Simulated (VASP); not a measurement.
# Geometry relaxation of InSe (part 1 of 4)

InSe (slab, 8 atoms in the cell), computed with Kohn-Sham DFT of a periodic cell, LDA, VASP PAW LDA potentials, recommended, no spin polarisation (VASP 6.6.1).

The structure derives from an entry of the Crystallography Open Database.

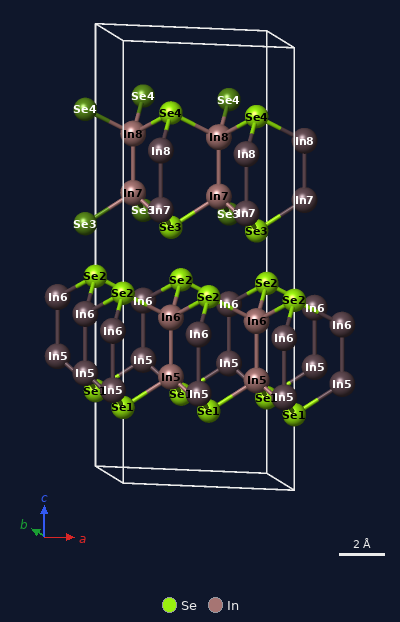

**Figure 1.** The starting structure (ball-and-stick view of the 2 × 1 repeat of the cell, with the vacuum cut short, seen slightly off an axis; neighbours outside the cell are drawn fainter; atoms are numbered from 1 in the order of the input).

INCAR:
```
  PREC = Accurate
  ENCUT = 600
  EDIFF = 1E-7
  ISMEAR = 0
  SIGMA = 0.03
  LREAL = F
  LASPH = T
  NELM = 80
  ALGO = Normal
  ISIF = 3
  LWAVE = F
  LCHARG = F
  IBRION = 2
  NSW = 90
  EDIFFG = -0.005
  LATTICE_CONSTRAINTS = .TRUE. .TRUE. .FALSE.
  KPAR = 4
```

KPOINTS:
```
regular mesh
0
Gamma
  9 9 1
```

POSCAR:
```
InSe                                    
1.0
    3.9633931000     -0.0000000000      0.0000000000
   -1.9816965500      3.4323991145      0.0000000000
    0.0000000000      0.0000000000     31.7977120000
  Se              In            
     4     4
Direct
     0.0000000000000000    0.0000000000000000    0.2878911133388586
     0.0000000000000000    0.0000000000000000    0.4543892753160874
     0.6666666699999979    0.3333333300000021    0.5455865249198419
     0.6666666699999979    0.3333333300000021    0.7120500474934821
     0.6666666699999979    0.3333333300000021    0.3279141914017130
     0.6666666699999979    0.3333333300000021    0.4141963779056175
     0.3333333300000021    0.6666666699999979    0.5857394257419012
     0.3333333300000021    0.6666666699999979    0.6720207038825009
```

Command:
```bash
cat potpaw_LDA.64/Se/POTCAR potpaw_LDA.64/In_d/POTCAR > POTCAR
mpirun -np 4 vasp_std > vasp.out
```

OSZICAR:
```
N       E                     dE             d eps       ncg     rms          rms(c)
DAV:   1     0.760241163014E+03    0.76024E+03   -0.35077E+04  1128   0.174E+03
DAV:   2     0.731460098806E+02   -0.68710E+03   -0.67312E+03  1175   0.412E+02
DAV:   3    -0.277981964678E+02   -0.10094E+03   -0.98085E+02  1314   0.192E+02
DAV:   4    -0.339724344745E+02   -0.61742E+01   -0.61376E+01  1262   0.485E+01
DAV:   5    -0.342124772045E+02   -0.24004E+00   -0.23983E+00  1398   0.951E+00    0.110E+01
DAV:   6    -0.333006482893E+02    0.91183E+00   -0.16947E+00  1388   0.167E+01    0.632E+00
DAV:   7    -0.332163733130E+02    0.84275E-01   -0.10393E+00  1569   0.663E+00    0.130E+00
DAV:   8    -0.332040358351E+02    0.12337E-01   -0.12189E-01  1600   0.391E+00    0.112E+00
DAV:   9    -0.332036507096E+02    0.38513E-03   -0.18173E-02  1403   0.743E-01    0.741E-01
DAV:  10    -0.332026333140E+02    0.10174E-02   -0.24455E-03  1560   0.581E-01    0.234E-01
DAV:  11    -0.332024880408E+02    0.14527E-03   -0.85523E-04  1587   0.229E-01    0.424E-02
DAV:  12    -0.332025188831E+02   -0.30842E-04   -0.13164E-04  1456   0.714E-02    0.408E-02
DAV:  13    -0.332025635786E+02   -0.44696E-04   -0.16876E-05  1576   0.188E-02    0.205E-02
DAV:  14    -0.332026334345E+02   -0.69856E-04   -0.94839E-06  1536   0.221E-02    0.857E-03
DAV:  15    -0.332026897643E+02   -0.56330E-04   -0.32078E-06  1072   0.113E-02    0.452E-03
DAV:  16    -0.332027864658E+02   -0.96702E-04   -0.12088E-05  1112   0.172E-02    0.342E-03
DAV:  17    -0.332028177091E+02   -0.31243E-04   -0.26804E-06  1288   0.127E-02    0.274E-03
DAV:  18    -0.332028291575E+02   -0.11448E-04   -0.61659E-07  1088   0.581E-03    0.190E-03
DAV:  19    -0.332028359676E+02   -0.68100E-05   -0.24276E-07   912   0.254E-03    0.665E-04
DAV:  20    -0.332028382490E+02   -0.22814E-05   -0.43757E-08   840   0.199E-03    0.435E-04
DAV:  21    -0.332028418038E+02   -0.35549E-05   -0.18674E-07   872   0.153E-03    0.448E-04
DAV:  22    -0.332028427744E+02   -0.97059E-06   -0.32062E-08   824   0.161E-03    0.275E-04
DAV:  23    -0.332028433336E+02   -0.55921E-06   -0.10589E-08   768   0.806E-04    0.114E-04
DAV:  24    -0.332028440622E+02   -0.72853E-06   -0.99611E-09   768   0.476E-04    0.730E-05
DAV:  25    -0.332028445657E+02   -0.50353E-06   -0.75880E-09   800   0.463E-04    0.509E-05
DAV:  26    -0.332028448724E+02   -0.30667E-06   -0.49807E-09   760   0.405E-04    0.353E-05
DAV:  27    -0.332028450481E+02   -0.17577E-06   -0.44373E-09   800   0.223E-04    0.201E-05
DAV:  28    -0.332028450794E+02   -0.31287E-07   -0.27939E-10   720   0.197E-04
   1 F= -.33202845E+02 E0= -.33202845E+02  d E =-.332028E+02
       N       E                     dE             d eps       ncg     rms          rms(c)
DAV:   1    -0.332028486383E+02   -0.35902E-05   -0.12719E-03  1180   0.156E-01    0.125E-02
DAV:   2    -0.332028535170E+02   -0.48787E-05   -0.53174E-05  1544   0.554E-02    0.355E-03
DAV:   3    -0.332028535092E+02    0.78562E-08   -0.18304E-06  1355   0.161E-02    0.304E-03
DAV:   4    -0.332028534837E+02    0.25448E-07   -0.16568E-07   744   0.452E-03
   2 F= -.33202853E+02 E0= -.33202853E+02  d E =-.840433E-05
       N       E                     dE             d eps       ncg     rms          rms(c)
DAV:   1    -0.332028519150E+02    0.15942E-05   -0.12957E-03  1175   0.157E-01    0.121E-02
DAV:   2    -0.332028567600E+02   -0.48450E-05   -0.52957E-05  1560   0.538E-02    0.372E-03
DAV:   3    -0.332028567456E+02    0.14388E-07   -0.17685E-06  1347   0.145E-02    0.324E-03
DAV:   4    -0.332028567205E+02    0.25078E-07   -0.15685E-07   736   0.465E-03
   3 F= -.33202857E+02 E0= -.33202857E+02  d E =-.116411E-04
       N       E                     dE             d eps       ncg     rms          rms(c)
DAV:   1    -0.332028659676E+02   -0.92220E-05   -0.56006E-04  1609   0.172E-01    0.165E-02
DAV:   2    -0.332028626556E+02    0.33120E-05   -0.23655E-05  1592   0.520E-02    0.558E-03
DAV:   3    -0.332028620071E+02    0.64850E-06   -0.21375E-06  1536   0.171E-02    0.320E-03
DAV:   4    -0.332028619127E+02    0.94331E-07   -0.23619E-07   752   0.530E-03
   4 F= -.33202862E+02 E0= -.33202862E+02  d E =-.519223E-05
       N       E                     dE             d eps       ncg     rms          rms(c)
DAV:   1    -0.332029110752E+02   -0.49068E-04   -0.50351E-03  1592   0.516E-01    0.500E-02
DAV:   2    -0.332028806235E+02    0.30452E-04   -0.21311E-04  1574   0.156E-01    0.164E-02
DAV:   3    -0.332028747364E+02    0.58872E-05   -0.19164E-05  1542   0.509E-02    0.986E-03
DAV:   4    -0.332028739341E+02    0.80221E-06   -0.29702E-06  1608   0.150E-02    0.477E-03
DAV:   5    -0.332028737384E+02    0.19572E-06   -0.65237E-07  1264   0.698E-03    0.172E-03
DAV:   6    -0.332028737379E+02    0.47839E-09   -0.13290E-07   728   0.290E-03
   5 F= -.33202874E+02 E0= -.33202874E+02  d E =-.170174E-04
       N       E                     dE             d eps       ncg     rms          rms(c)
DAV:   1    -0.332030285146E+02   -0.15478E-03   -0.20138E-02  1582   0.103E+00    0.100E-01
DAV:   2    -0.332029082982E+02    0.12022E-03   -0.85806E-04  1569   0.311E-01    0.329E-02
DAV:   3    -0.332028849341E+02    0.23364E-04   -0.75649E-05  1544   0.101E-01    0.196E-02
DAV:   4    -0.332028816559E+02    0.32782E-05   -0.11895E-05  1593   0.299E-02    0.932E-03
DAV:   5    -0.332028809119E+02    0.74397E-06   -0.26845E-06  1454   0.135E-02    0.385E-03
DAV:   6    -0.332028809110E+02    0.95861E-09   -0.57754E-07  1328   0.539E-03
   6 F= -.33202881E+02 E0= -.33202881E+02  d E =-.241904E-04
       N       E                     dE             d eps       ncg     rms          rms(c)
DAV:   1    -0.332028816697E+02   -0.75783E-06   -0.15252E-03  1135   0.166E-01    0.119E-02
DAV:   2    -0.332028868822E+02   -0.52124E-05   -0.55529E-05  1542   0.536E-02    0.423E-03
DAV:   3    -0.332028868243E+02    0.57877E-07   -0.89159E-07  1344   0.145E-02
   7 F= -.33202887E+02 E0= -.33202887E+02  d E =-.591335E-05
       N       E                     dE             d eps       ncg     rms          rms(c)
DAV:   1    -0.332028564899E+02    0.30392E-04   -0.13726E-02  1110   0.499E-01    0.326E-02
DAV:   2    -0.332029027799E+02   -0.46290E-04   -0.49124E-04  1542   0.160E-01    0.130E-02
DAV:   3    -0.332029022509E+02    0.52906E-06   -0.78882E-06  1478   0.431E-02    0.105E-02
DAV:   4    -0.332029019977E+02    0.25319E-06   -0.21776E-06  1376   0.112E-02    0.685E-03
DAV:   5    -0.332029019670E+02    0.30666E-07   -0.13526E-07   777   0.324E-03
   8 F= -.33202902E+02 E0= -.33202902E+02  d E =-.210560E-04
       N       E                     dE             d eps       ncg     rms          rms(c)
DAV:   1    -0.332027356064E+02    0.16639E-03   -0.54807E-02  1095   0.998E-01    0.685E-02
DAV:   2    -0.332029245170E+02   -0.18891E-03   -0.20091E-03  1542   0.325E-01    0.251E-02
DAV:   3    -0.332029221001E+02    0.24169E-05   -0.31718E-05  1478   0.859E-02    0.200E-02
DAV:   4    -0.332029211296E+02    0.97048E-06   -0.88163E-06  1408   0.238E-02    0.132E-02
DAV:   5    -0.332029210453E+02    0.84314E-07   -0.72150E-07  1512   0.708E-03
   9 F= -.33202921E+02 E0= -.33202921E+02  d E =-.401343E-04
       N       E                     dE             d eps       ncg     rms          rms(c)
DAV:   1    -0.332021595660E+02    0.76156E-03   -0.21904E-01  1095   0.200E+00    0.136E-01
DAV:   2    -0.332029299670E+02   -0.77040E-03   -0.81952E-03  1542   0.657E-01    0.529E-02
DAV:   3    -0.332029192090E+02    0.10758E-04   -0.12792E-04  1478   0.170E-01    0.420E-02
DAV:   4    -0.332029146603E+02    0.45487E-05   -0.35535E-05  1424   0.496E-02    0.276E-02
DAV:   5    -0.332029142272E+02    0.43309E-06   -0.31568E-06  1651   0.155E-02    0.194E-02
DAV:   6    -0.332029135640E+02    0.66318E-06   -0.12176E-06  1379   0.144E-02    0.973E-03
DAV:   7    -0.332029134370E+02    0.12699E-06   -0.98316E-07  1483   0.107E-02    0.187E-03
DAV:   8    -0.332029134579E+02   -0.20904E-07   -0.15398E-07   745   0.375E-03
  10 F= -.33202913E+02 E0= -.33202913E+02  d E =-.325470E-04
       N       E                     dE             d eps       ncg     rms          rms(c)
DAV:   1    -0.332026425437E+02    0.27089E-03   -0.86104E-02  1095   0.125E+00    0.853E-02
DAV:   2    -0.332029294929E+02   -0.28695E-03   -0.30437E-03  1537   0.399E-01    0.296E-02
DAV:   3    -0.332029267095E+02    0.27835E-05   -0.50143E-05  1465   0.112E-01    0.237E-02
DAV:   4    -0.332029254985E+02    0.12109E-05   -0.13388E-05  1318   0.263E-02    0.156E-02
DAV:   5    -0.332029253635E+02    0.13508E-06   -0.11152E-06  1552   0.776E-03    0.103E-02
DAV:   6    -0.332029252000E+02    0.16346E-06   -0.34034E-07   892   0.990E-03    0.487E-03
DAV:   7    -0.332029251704E+02    0.29615E-07   -0.21085E-07   767   0.718E-03
  11 F= -.33202925E+02 E0= -.33202925E+02  d E =-.442594E-04
       N       E                     dE             d eps       ncg     rms          rms(c)
DAV:   1    -0.332028965327E+02    0.28667E-04   -0.12961E-02  1140   0.522E-01    0.438E-02
DAV:   2    -0.332029464242E+02   -0.49891E-04   -0.58535E-04  1404   0.141E-01    0.143E-02
DAV:   3    -0.332029460377E+02    0.38650E-06   -0.26457E-05  1563   0.335E-02    0.144E-02
DAV:   4    -0.332029451835E+02    0.85413E-06   -0.25359E-06  1688   0.163E-02    0.724E-03
DAV:   5    -0.332029449763E+02    0.20723E-06   -0.63399E-07  1318   0.852E-03    0.276E-03
DAV:   6    -0.332029449430E+02    0.33275E-07   -0.11444E-07   740   0.385E-03
  12 F= -.33202945E+02 E0= -.33202945E+02  d E =-.197726E-04
       N       E                     dE             d eps       ncg     rms          rms(c)
DAV:   1    -0.332027845651E+02    0.16041E-03   -0.47730E-02  1140   0.100E+00    0.847E-02
DAV:   2    -0.332029684492E+02   -0.18388E-03   -0.21551E-03  1391   0.270E-01    0.263E-02
DAV:   3    -0.332029672328E+02    0.12165E-05   -0.98995E-05  1571   0.645E-02    0.271E-02
DAV:   4    -0.332029642331E+02    0.29997E-05   -0.92279E-06  1712   0.303E-02    0.142E-02
DAV:   5    -0.332029634545E+02    0.77858E-06   -0.22123E-06  1648   0.158E-02    0.619E-03
DAV:   6    -0.332029633255E+02    0.12902E-06   -0.39514E-07   985   0.664E-03    0.247E-03
DAV:   7    -0.332029632941E+02    0.31319E-07   -0.15349E-07   800   0.345E-03
  13 F= -.33202963E+02 E0= -.33202963E+02  d E =-.381237E-04
       N       E                     dE             d eps       ncg     rms          rms(c)
DAV:   1    -0.332030142684E+02   -0.50943E-04   -0.98532E-03  1524   0.605E-01    0.513E-02
DAV:   2    -0.332029909186E+02    0.23350E-04   -0.30753E-04  1532   0.168E-01    0.174E-02
DAV:   3    -0.332029852977E+02    0.56210E-05   -0.21004E-05  1558   0.511E-02    0.101E-02
DAV:   4    -0.332029842858E+02    0.10119E-05   -0.41536E-06  1630   0.173E-02    0.488E-03
DAV:   5    -0.332029841655E+02    0.12022E-06   -0.70163E-07  1286   0.561E-03    0.221E-03
DAV:   6    -0.332029841447E+02    0.20817E-07   -0.63836E-08   703   0.223E-03
  14 F= -.33202984E+02 E0= -.33202984E+02  d E =-.208506E-04
       N       E                     dE             d eps       ncg     rms          rms(c)
DAV:   1    -0.332032838832E+02   -0.29972E-03   -0.88734E-02  1524   0.182E+00    0.153E-01
DAV:   2    -0.332030753155E+02    0.20857E-03   -0.27588E-03  1532   0.503E-01    0.523E-02
DAV:   3    -0.332030247244E+02    0.50591E-04   -0.18770E-04  1566   0.153E-01    0.300E-02
DAV:   4    -0.332030155720E+02    0.91524E-05   -0.37155E-05  1630   0.518E-02    0.143E-02
DAV:   5    -0.332030145881E+02    0.98390E-06   -0.65225E-06  1518   0.167E-02    0.775E-03
DAV:   6    -0.332030144429E+02    0.14521E-06   -0.56519E-07  1326   0.567E-03    0.453E-03
DAV:   7    -0.332030144428E+02    0.36380E-10   -0.15710E-07   739   0.481E-03
  15 F= -.33203014E+02 E0= -.33203014E+02  d E =-.511487E-04
       N       E                     dE             d eps       ncg     rms          rms(c)
DAV:   1    -0.332030034647E+02    0.10978E-04   -0.69358E-03  1105   0.358E-01    0.283E-02
DAV:   2    -0.332030313067E+02   -0.27842E-04   -0.29893E-04  1488   0.120E-01    0.946E-03
DAV:   3    -0.332030308474E+02    0.45931E-06   -0.59054E-06  1515   0.247E-02    0.813E-03
DAV:   4    -0.332030307803E+02    0.67093E-07   -0.16408E-06  1387   0.131E-02    0.463E-03
DAV:   5    -0.332030307812E+02   -0.84765E-09   -0.12187E-07   690   0.636E-03
  16 F= -.33203031E+02 E0= -.33203031E+02  d E =-.163383E-04
       N       E                     dE             d eps       ncg     rms          rms(c)
DAV:   1    -0.332028193792E+02    0.21140E-03   -0.62398E-02  1100   0.107E+00    0.834E-02
DAV:   2    -0.332030673216E+02   -0.24794E-03   -0.26591E-03  1478   0.358E-01    0.279E-02
DAV:   3    -0.332030633061E+02    0.40154E-05   -0.52689E-05  1539   0.740E-02    0.244E-02
DAV:   4    -0.332030624582E+02    0.84791E-06   -0.14420E-05  1398   0.374E-02    0.146E-02
DAV:   5    -0.332030623581E+02    0.10014E-06   -0.14204E-06  1619   0.172E-02    0.101E-02
DAV:   6    -0.332030622869E+02    0.71241E-07   -0.91644E-08   700   0.406E-03
  17 F= -.33203062E+02 E0= -.33203062E+02  d E =-.478440E-04
```

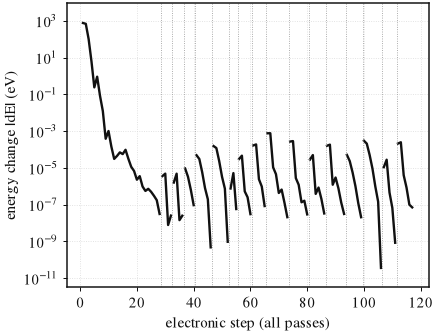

**Figure 2.** Convergence of the self-consistent field: energy change |dE| against the electronic step. Each stretch between dotted lines is the SCF of one geometry step of a relaxation. The 17 ionic steps take 3 to 28 electronic steps each. The density is held fixed in the first few steps, and dE rises again when its update begins.

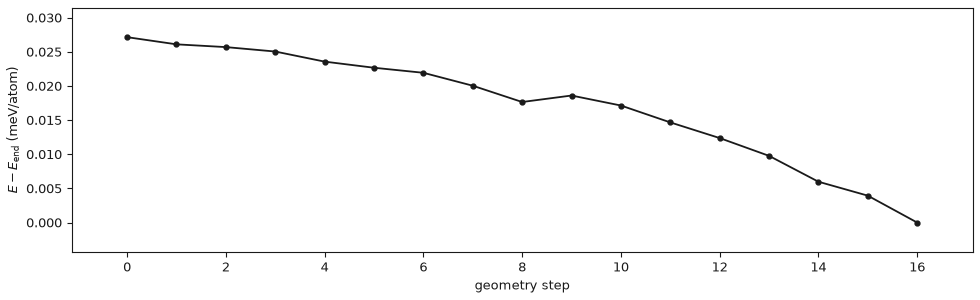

**Figure 3.** Progress of the relaxation, step by step (steps are counted from 0). The largest moves relative to the cell, 0.012 Å, are those of Se1 and Se4. Largest moves by element: Se 0.012 Å, In 0.011 Å. The energy falls by next to nothing (0.0 meV per atom) in 16 geometry steps. The largest force component goes from 0.009 to 0.0047 eV/Å. (Atoms are counted from 1 in the order of the input.)

Parts of OUTCAR:
```
PREC = Accurate
   ENCUT = 600
   EDIFF = 1E-7
   ISMEAR = 0
   LREAL = F
   LASPH = T
   NELM = 80
   ISIF = 3
   IBRION = 2
   NSW = 90
   EDIFFG = -0.005

 ion  position               nearest neighbor table
   1  0.000  0.000  0.288-   5 2.62   5 2.62   5 2.62
   2  0.000  0.000  0.454-   6 2.62   6 2.62   6 2.62
   3  0.667  0.333  0.546-   7 2.62   7 2.62   7 2.62
   4  0.667  0.333  0.712-   8 2.62   8 2.62   8 2.62
   5  0.667  0.333  0.328-   1 2.62   1 2.62   1 2.62   6 2.74
   6  0.667  0.333  0.414-   2 2.62   2 2.62   2 2.62   5 2.74
   7  0.333  0.667  0.586-   3 2.62   3 2.62   3 2.62   8 2.74
   8  0.333  0.667  0.672-   4 2.62   4 2.62   4 2.62   7 2.74

  LATTYP: Found a hexagonal cell.
 ALAT       =     3.9633931000
 C/A-ratio  =     8.0228509254

  Lattice vectors:

 A1 = (   3.9633931000,   0.0000000000,   0.0000000000)
 A2 = (  -1.9816965500,   3.4323991145,   0.0000000000)
 A3 = (   0.0000000000,   0.0000000000,  31.7977120000)

Analysis of symmetry for initial positions (statically):
=====================================================================
 Subroutine PRICEL returns:
 Original cell was already a primitive cell.

 Routine SETGRP: Setting up the symmetry group for a
 hexagonal supercell.

 Subroutine GETGRP returns: Found  6 space group operations
 (whereof  6 operations were pure point group operations)
 out of a pool of 24 trial point group operations.

The static configuration has the point symmetry C_3v.

Analysis of symmetry for dynamics (positions and initial velocities):
=====================================================================
 Subroutine PRICEL returns:
 Original cell was already a primitive cell.

 Routine SETGRP: Setting up the symmetry group for a
 hexagonal supercell.

 Subroutine GETGRP returns: Found  6 space group operations
 (whereof  6 operations were pure point group operations)
 out of a pool of 24 trial point group operations.

The dynamic configuration has the point symmetry C_3v.

 Subroutine INISYM returns: Found  6 space group operations
 (whereof  6 operations are pure point group operations),
 and found     1 'primitive' translations

----------------------------------------------------------------------------------------

                                     Primitive cell

  volume of cell :     432.5744

  direct lattice vectors                    reciprocal lattice vectors
     3.963393100  0.000000000  0.000000000     0.252309063  0.145670705  0.000000000
    -1.981696550  3.432399114  0.000000000     0.000000000  0.291341411  0.000000000
     0.000000000  0.000000000 31.797712000     0.000000000  0.000000000  0.031448804

  length of vectors
     3.963393100  3.963393104 31.797712000     0.291341411  0.291341411  0.031448804

  position of ions in fractional coordinates (direct lattice)
     0.000000000  0.000000000  0.287891113
     0.000000000  0.000000000  0.454389275
     0.666666670  0.333333330  0.545586525
     0.666666670  0.333333330  0.712050047
     0.666666670  0.333333330  0.327914191
     0.666666670  0.333333330  0.414196378
     0.333333330  0.666666670  0.585739426
     0.333333330  0.666666670  0.672020704

  ion indices of the primitive-cell ions
   primitive index   ion index
                 1           1
                 2           2
                 3           3
                 4           4
                 5           5
                 6           6
                 7           7
                 8           8

----------------------------------------------------------------------------------------

 KPOINTS: regular mesh

Automatic generation of k-mesh.
 Grid dimensions read from file:
 generate k-points for:    9    9    1

 Generating k-lattice:

  Cartesian coordinates                     Fractional coordinates (reciprocal lattice)
     0.028034340  0.016185634  0.000000000     0.111111111 -0.000000000  0.000000000
     0.000000000  0.032371268  0.000000000     0.000000000  0.111111111  0.000000000
     0.000000000  0.000000000  0.031448804     0.000000000  0.000000000  1.000000000

  Length of vectors
     0.032371268  0.032371268  0.031448804

  Shift w.r.t. Gamma in fractional coordinates (k-lattice)
     0.000000000  0.000000000  0.000000000

 Subroutine IBZKPT returns following result:
 ===========================================

 Found     12 irreducible k-points:
```

Cost: the LDA cell relaxation behind this (8 atoms in its input) needed 17 min (wall time) on 4 MPI ranks of Intel Xeon Platinum 8488C (Sapphire Rapids). The host was shared with other jobs.
